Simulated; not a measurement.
Run report: Al₂O₃, single-point calculation

System: Al₂O₃ (R3m, 5 atoms in the cell).
Method: DFT PBE, scalar-relativistic, plane waves, PAW, no spin polarisation.

The structure derives from a Materials Project entry.

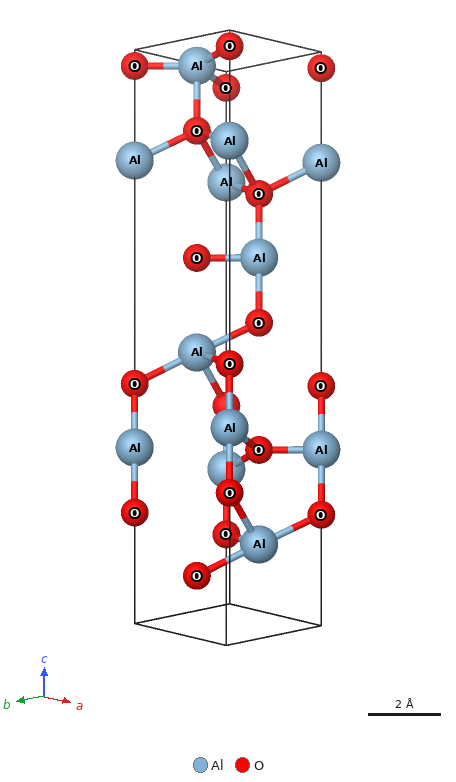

The structure as given in the input (ball-and-stick view of the cell 3 times as large as that of the calculation, set on its symmetry axes, seen at an oblique angle).

## Summary

- outcome: converged
- space group (tolerance 0.01 Å): R3m (160)
- electrons treated: 24
- free energy: −2784.3496 eV
- Fermi energy: 9.421 eV
- gap on the k-point mesh: 4.01 eV
- gap on the band path: 4.01 eV
- hardware: 1 thread of an Arm (aarch64) CPU, shared host
- wall time: 9.9 s
- peak memory: 0.33 GiB

## Input file
```yaml
crystal:
  lattice:
    - [1.5174020402, 0.8760724763, 5.8351104164]
    - [-1.5174020402, 0.8760724763, 5.8351104164]
    - [0.0, -1.7521449527, 5.8351104164]
  atoms:
    - { symbol: Al, position: [0.8070509727, 0.8070509727, 0.8070509727] }
    - { symbol: Al, position: [0.3068117432, 0.3068117432, 0.3068117432] }
    - { symbol: O, position: [0.9718035192, 0.9718035192, 0.9718035192] }
    - { symbol: O, position: [0.417871965, 0.417871965, 0.417871965] }
    - { symbol: O, position: [0.1934607799, 0.1934607799, 0.1934607799] }
basis:
  ecutwfc: 420
kpoints:
  mp_grid: { grid: [9, 9, 9] }
  band_path: { path: [VBM, CBM], npoints: 2 }
hamiltonian:
  xc: pbe
scf:
  occupations: { method: gaussian, width: 0.02 }
output:
  forces: false
  stress: false
  eigenvalues: true
checkpoint:
  read: start.run
  write: ck
  compress: false
  write_wavefunctions: false
  write_every: 100000
```

## The program's output
```
Warning: checkpoint.read: basis.xc_grid differs: saved 2, current 1 (points along each axis for each point of the dense box; where the key is left out runs that use forces, runs that use the stress, dielectric runs by a finite field, finite-displacement phonons, runs of phonons.displacement_patterns under a GGA or a meta-GGA, phonons by method: dfpt, dielectric runs by the response, runs on support functions, runs on PAW files under a meta-GGA or a hybrid on one, runs at kind: all_electron or under a hybrid on a GGA, runs under a text's formulas of a gradient, and runs on PAW files that evaluate rPW86 or Becke's exchange or LYP's correlation can take a finer level, which can go by the root key accuracy; a number is taken as typed: the saved number, typed, holds this deck to the state's level, where the deck is accepted there); the SCF iterates at this deck's level from the saved density; a trajectory continued from that state goes on on another energy surface; basis.xc_grid: 2, typed and accepted, keeps it on the saved one
basis.fft_grid_basis auto: the FFT boxes are laid along the combinations [[1, 0, -1], [0, 1, -1], [0, 0, 1]] of the cell's own vectors, 3.035, 3.035 and 6.092 Å long. The dense box has 24×24×45 points. Along the cell's own vectors, as sized, it would have 45×45×45, 3.52 times as many. Of the 6 symmetry operations that the crystal satisfies within crystal.symmetry.tolerance (time reversal apart; of a slab, those that keep its plane) the dense box along the cell's own vectors carries 6, and the one as laid loses 4 of those. basis.fft_grid_basis: typed keeps the cell's own vectors: state it where this run's energies or levels are differenced outside the engine with another run's, or held beside a run that keeps those vectors.
Engine: dft, aarch64-unknown-linux-gnu
Pseudopotentials: kind: paw
Pseudopotential: Al, paw, valence charge 3, recommended cutoff 420 eV (normal), Al.paw
Pseudopotential: O, paw, valence charge 6, recommended cutoff 420 eV (normal), O.paw
Functional definition: PBE
  parameter kappa = 0.804
  parameter beta = 0.06672455060314922
  exchange = pbe_x(kappa = kappa, mu = beta*pi^2/3)
  correlation = pbe_c(beta = beta)
Crystal: 5 atoms, lattice volume = 46.542 Å³
Basis set: ecut = 420 eV, 895 PW (Γ), FFT grids on a1−a3, a2−a3, a3
Bands: 17, of which v1, the nominal top of the filled ones, is band 12 counted from 1 (11 counted from 0)
Symmetry: 6 space group operations
Space group: R3m (ITA 160), of the structure as read, at distance tolerance 3.6e-5 Å
k-points: 85 of 729 (time reversal used)
Non-local potential: Al, projectors of the file, l = 0: 2, l = 1: 2, l = 2: 1
Non-local potential: O, projectors of the file, l = 0: 2, l = 1: 2, l = 2: 1
PAW form: soft (Blöchl's): semilocal exchange-correlation on the pseudo side does not see the compensation charge
PAW one-centre angular grid: Al, 110 points (default); XC on 64 Gauss nodes
PAW one-centre angular grid: O, 110 points (default); XC on 64 Gauss nodes
Initial density: read from a saved state, or passed on in memory by an earlier SCF of this step, an earlier step, the calling program or the single point that the run made first
Initial wavefunctions: pseudopotential atomic-orbital guess
Functional: x = pbe(κ = 0.804, μ = 0.2195149727645171), c = pbe(β = 0.06672455060314922)
iter 1 solved again at ethr=8.02e-9 eV; its pass at ethr=3.10e-3 eV (dr2=1.92e-6 eV) is discarded
SCF iter   1: F=—  HF=-2784.349606 eV  |F-HF|=—  |Δ(HF+E_count)|=         —  Δρ=7.45e-6  dr2=1.76e-8  ethr=8.02e-9  ⟨swp⟩=3.1  Hψ=12704  notcnv=0
preconditioner: auto → none  [insulator: Δε(μ)=4.008 eV  Ē_g=16.412 eV  σ=0.020 eV  W_gap=1.00  n_scr=10 (ndim 8)  ℏωp=26.7 eV  f_vac=0.000  D(μ)=0.00/eV (n_scr^D=0)  ε∞_Penn≈3.6]
iter 2 did not close the SCF: its close was put off for the readings that it lacked (scf_convergence_deferred on its scf_iter line)
SCF iter   2: F=-2784.349606 eV  HF=-2784.349606 eV  |F-HF|=1.76e-9  |Δ(HF+E_count)|=   2.18e-9  Δρ=3.22e-6  dr2=2.23e-9  ethr=7.34e-11  ⟨swp⟩=2.5  Hψ=2206  notcnv=0
iter 3 did not close the SCF: its close was put off for the readings that it lacked (scf_convergence_deferred on its scf_iter line)
SCF iter   3: F=-2784.349606 eV  HF=-2784.349606 eV  |F-HF|=1.18e-10  |Δ(HF+E_count)|=   2.11e-9  Δρ=7.40e-7  dr2=1.07e-10  ethr=9.31e-12  ⟨swp⟩=2.8  Hψ=2538  notcnv=0
iter 4 did not close the SCF: its close was put off for the readings that it lacked (scf_convergence_deferred on its scf_iter line)
SCF iter   4: F=-2784.349606 eV  HF=-2784.349606 eV  |F-HF|=4.55e-13  |Δ(HF+E_count)|=  1.43e-10  Δρ=1.38e-7  dr2=5.08e-12  ethr=1.00e-12  ⟨swp⟩=2.9  Hψ=2296  notcnv=0
iter 5 did not close the SCF: its close was put off for the readings that it lacked (scf_convergence_deferred on its scf_iter line)
SCF iter   5: F=-2784.349606 eV  HF=-2784.349606 eV  |F-HF|=0.00e0  |Δ(HF+E_count)|=  3.18e-12  Δρ=2.48e-8  dr2=1.87e-13  ethr=1.00e-12  ⟨swp⟩=1.0  Hψ=1445  notcnv=0
SCF iter   6: F=-2784.349606 eV  HF=-2784.349606 eV  |F-HF|=4.55e-13  |Δ(HF+E_count)|=  4.55e-13  Δρ=5.77e-9  dr2=8.16e-15  ethr=1.00e-12  ⟨swp⟩=1.0  Hψ=3230  notcnv=0
SCF 1 converged in 6 iterations: F = -2784.349606 eV  dr2 = 8.16e-15
  greatest PAW one-centre occupation: 0.864 electrons in one spin orbital (limit 2), on the O atom at site 2 (counted from 0), in its partial waves of l = 0
```

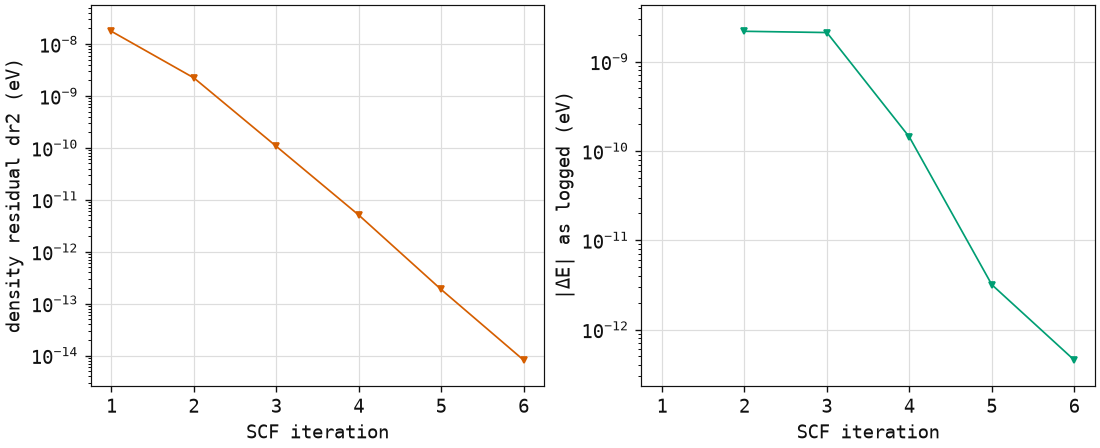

Convergence of the self-consistent field: density residual dr2 and size of the energy change against the SCF iteration. The residual falls at every step.

```
NSCF: frozen V_eff on 32 k-points
NSCF: frozen V_eff on 32 k-points
NSCF: frozen V_eff on 7 k-points
NSCF: frozen V_eff on 3 k-points
NSCF: frozen V_eff on 3 k-points
NSCF: frozen V_eff on 3 k-points
NSCF: frozen V_eff on 3 k-points
NSCF: frozen V_eff on 3 k-points
NSCF: frozen V_eff on 3 k-points
SCF converged after 6 iterations
Free energy (F): -2784.349606 eV
Harris-Foulkes:  -2784.349606 eV  (|F-HF|=4.55e-13)
Internal energy: -2784.349606 eV  (E = F + TS)
E sigma→0 (E₀):  -2784.349606 eV
Fermi energy:    9.420958 eV
--- Per-component energies (eV) ---
  E_band       = 12.579883
  E_kinetic    = 587.100783
  E_local      = -1049.950256  (includes V_loc(G=0)·N_el)
  E_nonlocal   = 162.128048
  E_hartree    = 388.031581
  E_xc         = -305.312198
  E_vxc        = -346.505163  (∫ρ·V_xc dr)
  E_paw        = -1410.489827  (= ΣΔE_a)
  E_vpaw       = -116.264266  (= ΣTr[D̂ρ^β])
  E_aug_tail   = 0.007573  (compensation charges beyond the density's cutoff)
  E_ewald      = -1155.865311
  E_smearing   = -0.000000  (= −TS)
  E_closure    = 0.000000  (closes the sum)
  Σ components = -2784.349606   (vs F -2784.349606, Δ=0.00e0)
--- Band table (eV; the first three rows and the last of 85) ---
  k-point 0: bands = ["-12.1822", "-10.4821", "-9.3623", "2.5239", "3.0921", "3.6129", "3.6129", "5.6161", "5.6161", "6.4570", "6.4570", "7.4172", "11.4248", "14.8978", "15.0720", "19.7160", "19.7160"]
  k-point 1: bands = ["-12.0636", "-10.4143", "-9.3164", "2.1977", "3.0033", "3.5374", "3.6317", "5.3770", "5.4711", "6.0283", "6.4672", "7.2583", "12.1150", "15.1520", "15.4866", "19.2150", "19.9910"]
  k-point 2: bands = ["-11.7404", "-10.2287", "-9.2179", "1.4828", "2.6604", "3.3558", "3.4913", "4.6751", "5.1553", "5.7164", "6.4515", "6.8888", "13.3895", "15.4035", "16.4083", "18.5183", "19.3621"]
  k-point 84: bands = ["-11.8647", "-10.9233", "-8.9634", "1.7211", "3.0653", "3.5192", "4.7533", "4.9476", "5.5614", "6.0251", "6.3918", "6.6764", "13.1968", "13.9711", "15.4766", "19.2544", "20.0093"]
```

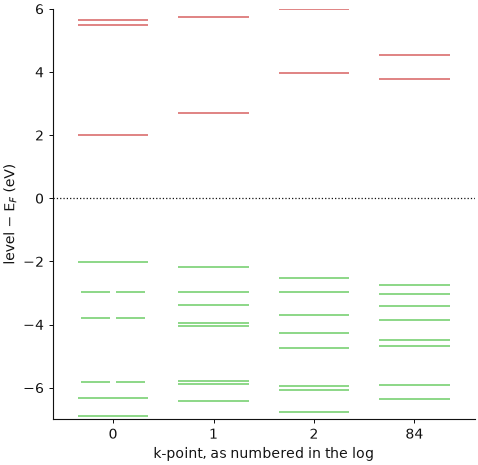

Kohn–Sham levels near the Fermi level (dotted) at the few k-points that the log prints; levels within 0.02 eV of each other stand side by side. Among these points the highest filled and lowest empty levels are 4.01 eV apart, which is the gap on the mesh.
